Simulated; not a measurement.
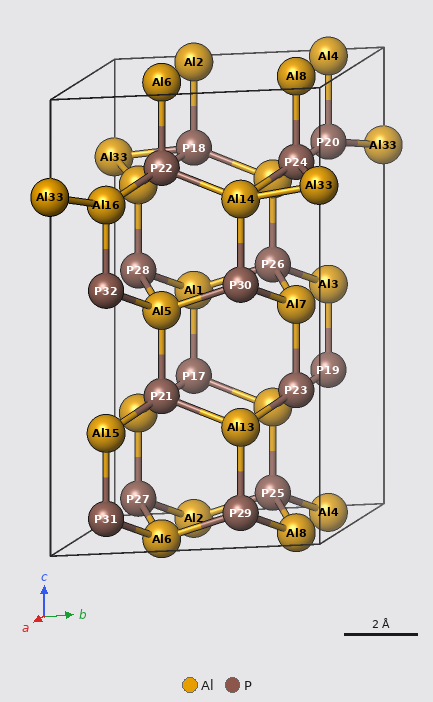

*The starting structure (ball-and-stick view of the cell of the calculation, seen slightly off an axis; atoms are numbered from 1 in the order of the input). An atom can appear more than once, as a periodic image.*

Near neighbours in the periodic cell (some may lie outside the picture): Al has 4 P at 2.37 to 2.38 Å; Al has 1 Al at 2.24 to 2.32 Å and 4 P at 2.37 to 2.38 Å; P has 4 Al at 2.37 to 2.38 Å; P has 5 Al at 2.21 to 2.38 Å; Al has 3 Al at 2.24 to 2.32 Å and 3 P at 2.21 to 2.29 Å.

# Geometry relaxation, with input and output: Al$_{17}$P$_{16}$ (part 1 of 3)

Al$_{17}$P$_{16}$ (defect cell, 33 atoms in the cell), computed with DFT PBEsol, scalar-relativistic, plane waves, PAW, spin-polarised.

The structure derives from a Materials Project entry. It belongs to a series of runs on one base structure; here: Al interstitial, charge +0, atoms relaxed. Figures and captions count atoms from 1; the log counts them from 0 in places.

### Output
```
Engine: dft, x86_64-unknown-linux-gnu
Pseudopotentials: kind: paw
Pseudopotential: Al, paw, valence charge 3, recommended cutoff 420 eV (normal), Al.paw
Pseudopotential: P, paw, valence charge 5, recommended cutoff 420 eV (normal), P.paw
Functional definition: PBEsol
  exchange = pbesol_x
  correlation = pbesol_c
Crystal: 33 atoms, lattice volume = 654.996 Å³
Basis set: ecut = 420 eV, 12793 PW (Γ), exchange–correlation on 108×108×180 points (8 copies of the dense FFT grid, shifted against one another)
Bands: 99, of which v1, the nominal top of the filled ones, is band 66 counted from 1 (65 counted from 0)
Symmetry: 1 space group operations
Space group: P1 (ITA 1), of the structure as read, at distance tolerance 8.7e-5 Å
Magnetic group: BNS 1.1 (UNI 1), of the structure as read, at distance tolerance 8.7e-5 Å
k-points: 8
Non-local potential: Al, projectors of the file, l = 0: 2, l = 1: 2, l = 2: 1
Non-local potential: P, projectors of the file, l = 0: 2, l = 1: 2, l = 2: 2
PAW form: soft (Blöchl's): semilocal exchange-correlation on the pseudo side does not see the compensation charge
PAW frozen core: Al, regenerated for the run's functional, and the local potential with it (the file was generated under x = pbe(κ = 0.804, μ = 0.2195149727645171), c = pbe(β = 0.06672455060314922))
PAW frozen core: P, regenerated for the run's functional, and the local potential with it (the file was generated under x = pbe(κ = 0.804, μ = 0.2195149727645171), c = pbe(β = 0.06672455060314922))
PAW one-centre angular grid: Al, 110 points (default); XC on 64 Gauss nodes
PAW one-centre angular grid: P, 110 points (default); XC on 64 Gauss nodes
Initial density: superposition of atomic densities (chi_scale 0.1, normalization cell)
Starting moments: Σ|m| = 1 μB on 1 of 33 sites
Initial wavefunctions: pseudopotential atomic-orbital guess
Functional: x = pbesol(κ = 0.804, μ = 0.12345679012345678), c = pbesol(β = 0.046)
SCF iter   1: F=—  HF=-20776.510580 eV  |F-HF|=—  |Δ(HF+E_count)|=         —  Δρ=2.37e-2 (↑2.30e-2 ↓2.37e-2)  dr2=2.11e1  dr2_m=2.74e-2  M=0.504 μB ∫|m|=0.542 μB  β_m=0.30  ethr=3.10e-3  ⟨swp⟩=9.3  Hψ=9302  notcnv=0  defer=101
preconditioner: auto → Kerker (q_TF=auto, 2.086 Å⁻¹)  [metal: Δε(μ)=0.033 eV  Ē_g=8.719 eV  σ=0.020 eV  W_gap=0.49  n_scr=98 (ndim 8)  ℏωp=16.6 eV  f_vac=0.000  D(μ)=9.74/eV (n_scr^D=42)]
spin=Collinear: Kerker preconditioning applied to the charge; magnetization (m = ρ↑ − ρ↓) channel mixes plain (no charge-response kernel on spin).
SCF iter   2: F=—  HF=-20773.390377 eV  |F-HF|=—  |Δ(HF+E_count)|=    3.12e0  Δρ=1.76e-2 (↑1.71e-2 ↓1.76e-2)  dr2=1.15e1  dr2_m=1.32e-2  M=0.566 μB ∫|m|=0.587 μB  β_m=0.30  ethr=3.10e-3  ⟨swp⟩=3.0  Hψ=2679  notcnv=0  defer=332
preconditioner: auto → Resta (q_TF=auto, 2.086 Å⁻¹)  ε∞=4.7  [insulator: Δε(μ)=0.026 eV  Ē_g=8.618 eV  σ=0.020 eV  W_gap=0.52  n_scr=98 (ndim 8)  ℏωp=16.6 eV  f_vac=0.000  D(μ)=13.08/eV (n_scr^D=72)  ε∞_Penn≈4.7]
spin=Collinear: Resta preconditioning applied to the charge; magnetization (m = ρ↑ − ρ↓) channel mixes plain (no charge-response kernel on spin).
SCF iter   3: F=—  HF=-20769.934075 eV  |F-HF|=—  |Δ(HF+E_count)|=    3.46e0  Δρ=4.08e-3 (↑3.98e-3 ↓4.08e-3)  dr2=3.92e-1  dr2_m=8.49e-3  M=1.239 μB ∫|m|=1.240 μB  β_m=0.30  ethr=3.10e-3  ⟨swp⟩=4.0  Hψ=2513  notcnv=0  defer=338
SCF iter   4: F=—  HF=-20769.877453 eV  |F-HF|=—  |Δ(HF+E_count)|=   5.66e-2  Δρ=2.39e-3 (↑2.36e-3 ↓2.39e-3)  dr2=1.27e-1  dr2_m=5.82e-3  M=1.351 μB ∫|m|=1.353 μB  β_m=1.00  ethr=2.99e-4  ⟨swp⟩=2.7  Hψ=2408  notcnv=0  defer=436
SCF iter   5: F=—  HF=-20769.912646 eV  |F-HF|=—  |Δ(HF+E_count)|=   3.52e-2  Δρ=1.22e-3 (↑1.11e-3 ↓1.22e-3)  dr2=2.03e-2  dr2_m=5.06e-3  M=1.835 μB ∫|m|=1.844 μB  β_m=1.00  ethr=9.67e-5  ⟨swp⟩=2.6  Hψ=2283  notcnv=0  defer=439
SCF iter   6: F=—  HF=-20769.936679 eV  |F-HF|=—  |Δ(HF+E_count)|=   2.40e-2  Δρ=7.45e-4 (↑7.39e-4 ↓7.45e-4)  dr2=1.52e-2  dr2_m=1.13e-3  M=2.000 μB ∫|m|=2.020 μB  β_m=1.00  ethr=1.55e-5  ⟨swp⟩=3.1  Hψ=2338  notcnv=0  defer=439
SCF iter   7: F=—  HF=-20769.942220 eV  |F-HF|=—  |Δ(HF+E_count)|=   5.54e-3  Δρ=2.60e-4 (↑2.60e-4 ↓2.48e-4)  dr2=2.67e-3  dr2_m=7.51e-5  M=2.000 μB ∫|m|=2.028 μB  β_m=1.00  ethr=1.16e-5  ⟨swp⟩=3.0  Hψ=2480  notcnv=0  defer=439
SCF iter   8: F=—  HF=-20769.942304 eV  |F-HF|=—  |Δ(HF+E_count)|=   8.35e-5  Δρ=1.34e-4 (↑1.34e-4 ↓1.01e-4)  dr2=6.65e-4  dr2_m=8.11e-6  M=2.000 μB ∫|m|=2.030 μB  β_m=0.30  ethr=2.04e-6  ⟨swp⟩=2.0  Hψ=2399  notcnv=0  defer=439
Mixer restart at iter 8: flushing history
spin-set hold released at iteration 8 (site moments contracting): the magnetisation degrees of freedom join the quasi-Newton model from the next iteration; the mixer history was flushed
SCF iter   9: F=—  HF=-20769.942253 eV  |F-HF|=—  |Δ(HF+E_count)|=   5.12e-5  Δρ=9.38e-5 (↑9.38e-5 ↓7.38e-5)  dr2=2.91e-4  dr2_m=4.01e-6  M=2.000 μB ∫|m|=2.030 μB  β_m=0.63  ethr=5.08e-7  ⟨swp⟩=1.7  Hψ=1255  notcnv=0  defer=439
SCF iter  10: F=—  HF=-20769.942274 eV  |F-HF|=—  |Δ(HF+E_count)|=   2.13e-5  Δρ=1.63e-5 (↑1.63e-5 ↓1.58e-5)  dr2=9.17e-6  dr2_m=1.18e-7  M=2.000 μB ∫|m|=2.030 μB  β_m=0.77  ethr=7.63e-9  ⟨swp⟩=24.2  Hψ=19496  notcnv=0
SCF iter  11: F=-20769.942284 eV  HF=-20769.942283 eV  |F-HF|=1.14e-6  |Δ(HF+E_count)|=   8.82e-6  Δρ=5.29e-6 (↑5.29e-6 ↓5.27e-6)  dr2=1.28e-6  dr2_m=5.86e-9  M=2.000 μB ∫|m|=2.030 μB  ethr=7.00e-9  ⟨swp⟩=13.1  Hψ=11925  notcnv=0
SCF 1 converged in 11 iterations: F = -20769.942284 eV  dr2 = 1.28e-6
  greatest PAW one-centre occupation: 0.797 electrons in one spin orbital (limit 2), on the P atom at site 19 (counted from 0), in its partial waves of l = 0
relax step   1: F+E_penalty+E_count = -20769.94228391 eV  Δ(F+E_penalty+E_count) = +0.000e0 eV  max|allowed force component| = 3.066e0 eV/Å  Δτ_max = 0.0000 Å  (11 SCF iters, dr2 threshold 1.00e-5 eV, accepted)
Initial density: handed on by an earlier stage of this run
Starting moments: Σ|m| = 1 μB on 1 of 33 sites; this step starts from the density that it was given
Initial wavefunctions: those handed on with the density
iter 1 solved again at ethr=1.61e-4 eV; its pass at ethr=3.10e-3 eV (dr2=2.11e-1 eV) is discarded
SCF iter   1: F=—  HF=-20770.998370 eV  |F-HF|=—  |Δ(HF+E_count)|=         —  Δρ=2.04e-3 (↑2.04e-3 ↓2.01e-3)  dr2=2.11e-1  dr2_m=8.43e-4  M=2.000 μB ∫|m|=2.029 μB  β_m=0.30  ethr=1.61e-4  ⟨swp⟩=2.0  Hψ=6630  notcnv=0  defer=420
preconditioner: auto → Resta (q_TF=auto, 2.086 Å⁻¹)  ε∞=4.9  [insulator: Δε(μ)=0.131 eV  Ē_g=8.395 eV  σ=0.020 eV  W_gap=1.00  n_scr=98 (ndim 8)  ℏωp=16.6 eV  f_vac=0.000  D(μ)=0.00/eV (n_scr^D=0)  ε∞_Penn≈4.9]
spin=Collinear: Resta preconditioning applied to the charge; magnetization (m = ρ↑ − ρ↓) channel mixes plain (no charge-response kernel on spin).
SCF iter   2: F=—  HF=-20770.968257 eV  |F-HF|=—  |Δ(HF+E_count)|=   3.01e-2  Δρ=1.43e-3 (↑1.43e-3 ↓1.40e-3)  dr2=7.82e-2  dr2_m=4.19e-4  M=2.000 μB ∫|m|=2.030 μB  β_m=0.56  ethr=1.61e-4  ⟨swp⟩=2.0  Hψ=1538  notcnv=0  defer=420
SCF iter   3: F=—  HF=-20770.954680 eV  |F-HF|=—  |Δ(HF+E_count)|=   1.36e-2  Δρ=3.41e-4 (↑3.41e-4 ↓3.19e-4)  dr2=3.94e-3  dr2_m=4.16e-5  M=2.000 μB ∫|m|=2.031 μB  β_m=0.78  ethr=5.97e-5  ⟨swp⟩=3.0  Hψ=2401  notcnv=0  defer=438
SCF iter   4: F=—  HF=-20770.954454 eV  |F-HF|=—  |Δ(HF+E_count)|=   2.26e-4  Δρ=1.07e-4 (↑1.07e-4 ↓1.04e-4)  dr2=1.04e-3  dr2_m=1.71e-6  M=2.000 μB ∫|m|=2.032 μB  β_m=0.71  ethr=3.01e-6  ⟨swp⟩=2.9  Hψ=2284  notcnv=0  defer=438
SCF iter   5: F=—  HF=-20770.954251 eV  |F-HF|=—  |Δ(HF+E_count)|=   2.03e-4  Δρ=2.70e-5 (↑2.70e-5 ↓2.44e-5)  dr2=5.06e-5  dr2_m=2.82e-7  M=2.000 μB ∫|m|=2.032 μB  β_m=0.85  ethr=7.95e-7  ⟨swp⟩=2.1  Hψ=1927  notcnv=0  defer=438
SCF iter   6: F=-20770.954241 eV  HF=-20770.954246 eV  |F-HF|=5.12e-6  |Δ(HF+E_count)|=   4.68e-6  Δρ=8.65e-6 (↑8.65e-6 ↓7.68e-6)  dr2=6.68e-6  dr2_m=2.22e-8  M=2.000 μB ∫|m|=2.032 μB  ethr=3.87e-8  ⟨swp⟩=24.6  Hψ=18298  notcnv=0
SCF 2 converged in 6 iterations: F = -20770.954241 eV  dr2 = 6.68e-6
  greatest PAW one-centre occupation: 0.795 electrons in one spin orbital (limit 2), on the P atom at site 19 (counted from 0), in its partial waves of l = 0
relax step   2: F+E_penalty+E_count = -20770.95424098 eV  Δ(F+E_penalty+E_count) = -1.012e0 eV  max|allowed force component| = 1.073e0 eV/Å  Δτ_max = 0.1090 Å  (6 SCF iters, dr2 threshold 1.00e-4 eV, accepted)
[... from here on the SCF iterations and repeated set-up lines of each step are left out, up to the last step ...]
SCF 3 converged in 7 iterations: F = -20771.345430 eV  dr2 = 4.59e-6
relax step   3: F+E_penalty+E_count = -20771.34542957 eV  Δ(F+E_penalty+E_count) = -3.912e-1 eV  max|allowed force component| = 8.681e-1 eV/Å  Δτ_max = 0.1948 Å  (7 SCF iters, dr2 threshold 7.19e-5 eV, accepted)
SCF 4 converged in 9 iterations: F = -20771.651053 eV  dr2 = 7.64e-8
relax step   4: F+E_penalty+E_count = -20771.65105281 eV  Δ(F+E_penalty+E_count) = -3.056e-1 eV  max|allowed force component| = 1.842e0 eV/Å  Δτ_max = 0.1945 Å  (9 SCF iters, dr2 threshold 9.22e-5 eV, accepted)
SCF 5 converged in 6 iterations: F = -20772.049743 eV  dr2 = 2.04e-7
relax step   5: F+E_penalty+E_count = -20772.04974304 eV  Δ(F+E_penalty+E_count) = -3.987e-1 eV  max|allowed force component| = 1.562e0 eV/Å  Δτ_max = 0.1932 Å  (6 SCF iters, dr2 threshold 1.00e-4 eV, accepted)
SCF 6 converged in 6 iterations: F = -20772.387842 eV  dr2 = 7.92e-7
relax step   6: F+E_penalty+E_count = -20772.38784221 eV  Δ(F+E_penalty+E_count) = -3.381e-1 eV  max|allowed force component| = 1.060e0 eV/Å  Δτ_max = 0.1958 Å  (6 SCF iters, dr2 threshold 1.00e-4 eV, accepted)
SCF 7 converged in 6 iterations: F = -20772.604410 eV  dr2 = 6.28e-7
relax step   7: F+E_penalty+E_count = -20772.60441021 eV  Δ(F+E_penalty+E_count) = -2.166e-1 eV  max|allowed force component| = 5.008e-1 eV/Å  Δτ_max = 0.2000 Å  (6 SCF iters, dr2 threshold 1.00e-4 eV, accepted)
SCF 8 converged in 84 iterations: F = -20772.661147 eV  dr2 = 3.41e-5
relax step   8: F+E_penalty+E_count = -20772.66114721 eV  Δ(F+E_penalty+E_count) = -5.674e-2 eV  max|allowed force component| = 6.233e-2 eV/Å  Δτ_max = 0.1503 Å  (84 SCF iters, dr2 threshold 5.59e-5 eV, accepted)
SCF 9 converged in 19 iterations: F = -20772.667836 eV  dr2 = 8.45e-11
relax step   9: F+E_penalty+E_count = -20772.66783627 eV  Δ(F+E_penalty+E_count) = -6.689e-3 eV  max|allowed force component| = 4.936e-2 eV/Å  Δτ_max = 0.0160 Å  (19 SCF iters, accepted)
SCF 10 converged in 7 iterations: F = -20772.668066 eV  dr2 = 3.59e-9
relax step  10: F+E_penalty+E_count = -20772.66806645 eV  Δ(F+E_penalty+E_count) = -2.302e-4 eV  max|allowed force component| = 3.264e-2 eV/Å  Δτ_max = 0.0182 Å  (7 SCF iters, accepted)
SCF iter   1: F=—  HF=-20772.668713 eV  |F-HF|=—  |Δ(HF+E_count)|=         —  Δρ=1.13e-4 (↑1.12e-4 ↓1.13e-4)  dr2=3.89e-4  dr2_m=1.09e-6  M=0.000 μB ∫|m|=0.001 μB  β_m=0.30  ethr=2.89e-6  ⟨swp⟩=3.0  Hψ=3245  notcnv=0  defer=432
preconditioner: auto → Resta (q_TF=auto, 2.086 Å⁻¹)  ε∞=4.9  [insulator: Δε(μ)=0.078 eV  Ē_g=8.382 eV  σ=0.020 eV  W_gap=0.99  n_scr=98 (ndim 8)  ℏωp=16.6 eV  f_vac=0.000  D(μ)=0.59/eV (n_scr^D=0)  ε∞_Penn≈4.9]
spin=Collinear: Resta preconditioning applied to the charge; magnetization (m = ρ↑ − ρ↓) channel mixes plain (no charge-response kernel on spin).
SCF iter   2: F=—  HF=-20772.668660 eV  |F-HF|=—  |Δ(HF+E_count)|=   5.38e-5  Δρ=8.14e-5 (↑8.10e-5 ↓8.14e-5)  dr2=1.73e-4  dr2_m=6.17e-7  M=0.000 μB ∫|m|=0.001 μB  β_m=0.62  ethr=2.97e-7  ⟨swp⟩=2.0  Hψ=2156  notcnv=0  defer=432
SCF iter   3: F=—  HF=-20772.668632 eV  |F-HF|=—  |Δ(HF+E_count)|=   2.79e-5  Δρ=1.56e-5 (↑1.52e-5 ↓1.56e-5)  dr2=8.39e-6  dr2_m=3.43e-8  M=0.000 μB ∫|m|=0.000 μB  β_m=0.68  ethr=1.32e-7  ⟨swp⟩=2.1  Hψ=1831  notcnv=0  defer=432
SCF iter   4: F=—  HF=-20772.668577 eV  |F-HF|=—  |Δ(HF+E_count)|=   5.48e-5  Δρ=3.66e-6 (↑3.61e-6 ↓3.66e-6)  dr2=5.46e-7  dr2_m=4.11e-9  M=0.000 μB ∫|m|=0.000 μB  β_m=0.76  ethr=6.41e-9  ⟨swp⟩=2.1  Hψ=2008  notcnv=0  defer=432
iter 5 did not close the SCF: its close was put off for a magnetic moment that had not settled (scf_convergence_deferred on its scf_iter line)
SCF iter   5: F=-20772.668577 eV  HF=-20772.668577 eV  |F-HF|=1.41e-8  |Δ(HF+E_count)|=   4.61e-8  Δρ=1.19e-6 (↑1.12e-6 ↓1.19e-6)  dr2=6.83e-8  dr2_m=5.19e-10  M=0.000 μB ∫|m|=0.000 μB  β_m=0.85  ethr=7.63e-11  ⟨swp⟩=18.9  Hψ=13091  notcnv=0
SCF iter   6: F=-20772.668577 eV  HF=-20772.668577 eV  |F-HF|=2.11e-9  |Δ(HF+E_count)|=   1.21e-8  Δρ=3.09e-7 (↑3.09e-7 ↓3.02e-7)  dr2=7.13e-9  dr2_m=3.00e-11  M=0.000 μB ∫|m|=0.000 μB  ethr=5.21e-11  ⟨swp⟩=7.0  Hψ=8489  notcnv=0
the starting moments were not kept: the SCF closed with an absolute magnetisation of 1.8e-5 μB, where they sum to 1 μB in size (1 site). That is at most 0.1 of that sum. Measured as dr2_m measures the in/out step, that magnetisation stands 8.3e-12 eV from none, at or under the dr2_threshold of 1.0e-7 eV: it is no larger than a step whose dr2_m would equal this threshold.
SCF 11 converged in 6 iterations: F = -20772.668577 eV  dr2 = 7.13e-9
  greatest PAW one-centre occupation: 0.782 electrons in one spin orbital (limit 2), on the P atom at site 23 (counted from 0), in its partial waves of l = 0
relax step  11: F+E_penalty+E_count = -20772.66857686 eV  Δ(F+E_penalty+E_count) = -5.104e-4 eV  max|allowed force component| = 9.229e-3 eV/Å  Δτ_max = 0.0062 Å  (6 SCF iters, accepted)
```

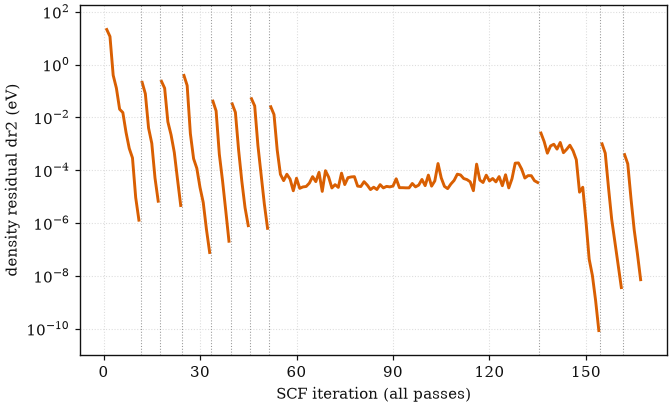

*Convergence of the self-consistent field: density residual dr2 against the SCF iteration. The dotted lines part the SCF passes of the relaxation: geometry steps, rejected trials and re-solves on a re-selected basis.*

The 11 passes take 6 to 84 iterations each, 167 in all.

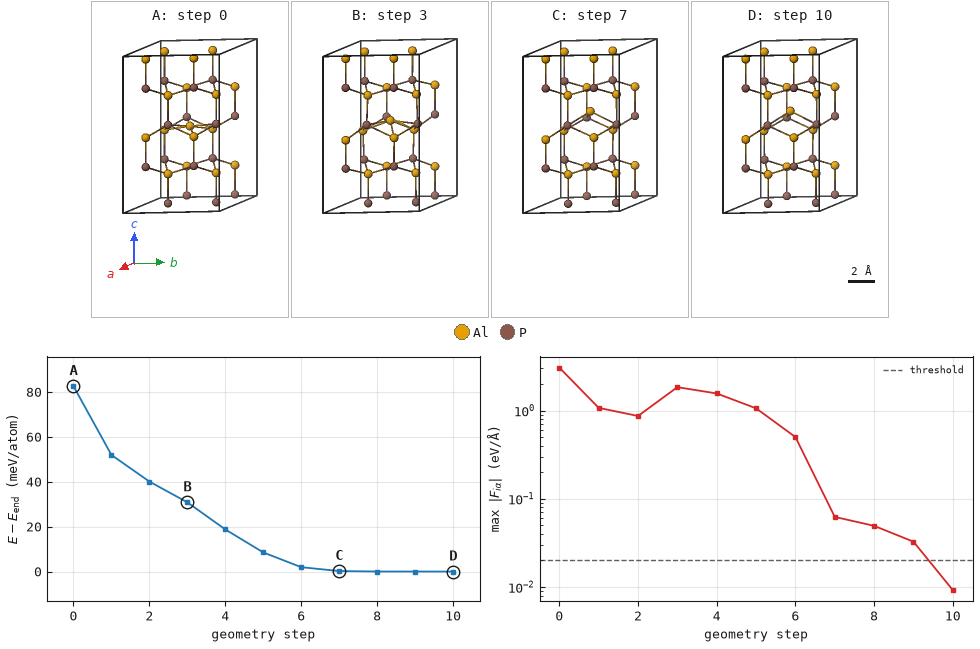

*Frames of the relaxation (ball-and-stick view of the cell of the calculation (origin shifted), seen slightly off an axis) above the curves, on which the letters mark them (the first geometry is step 0 here and step 1 in the log).*

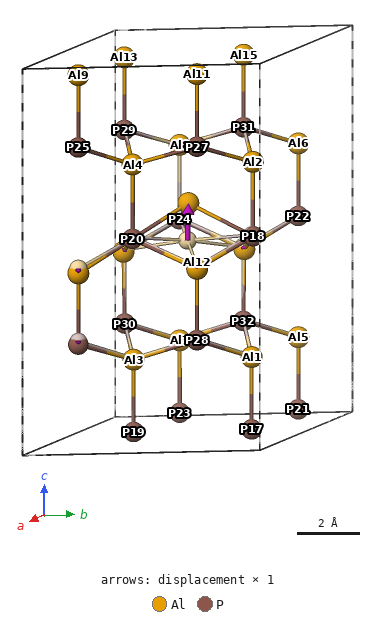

*Start (faint) and end (solid) with the displacements as pink arrows, at true length (ball-and-stick view of the cell of the calculation (origin shifted), seen slightly off an axis).*

Over 10 geometry steps the energy falls by 82.6 meV per atom. The largest force component goes from 3.1 to 0.0092 eV/Å. The largest move is that of Al33, 1.22 Å. By element the largest moves are Al 1.22 Å, P 0.10 Å. The lattice vectors keep their values. Among the contacts that change: Al12–Al33 2.243 → 2.872 Å, Al14–Al33 2.268 → 2.871 Å, Al16–Al33 2.323 → 2.871 Å, P20–Al33 2.208 → 2.456 Å. Among the angles that change: Al4–P20–Al33 98.6° → 67.5°, Al2–P18–Al33 98.3° → 67.5°, Al10–P18–Al33 152.0° → 180.0°. (Atoms are counted from 1 in the order of the input.)

```
SCF converged after 6 iterations
Magnetization: 0.0000 μB (65.5000 up, 65.5000 down)
Absolute magnetization: 0.0000 μB (∫|ρ↑−ρ↓|, with the PAW one-centre terms)
Spin contamination: 0.0000 ħ² per cell (⟨S²⟩ above its minimum at these occupations)
```

Timing: a run of the PBEsol relaxation behind this (33 atoms in its input) needed 4.3 min on 4 threads of Intel Xeon Platinum 8581C (Emerald Rapids), with a peak memory of 2.4 GiB. The command was `dft run input.yaml --threads 4 --pin off --max-ram 8192MiB --backend cpu --events-out ev --progress --plain --runs-dir out`. The host was shared, so the time is rough. The program was a development build.
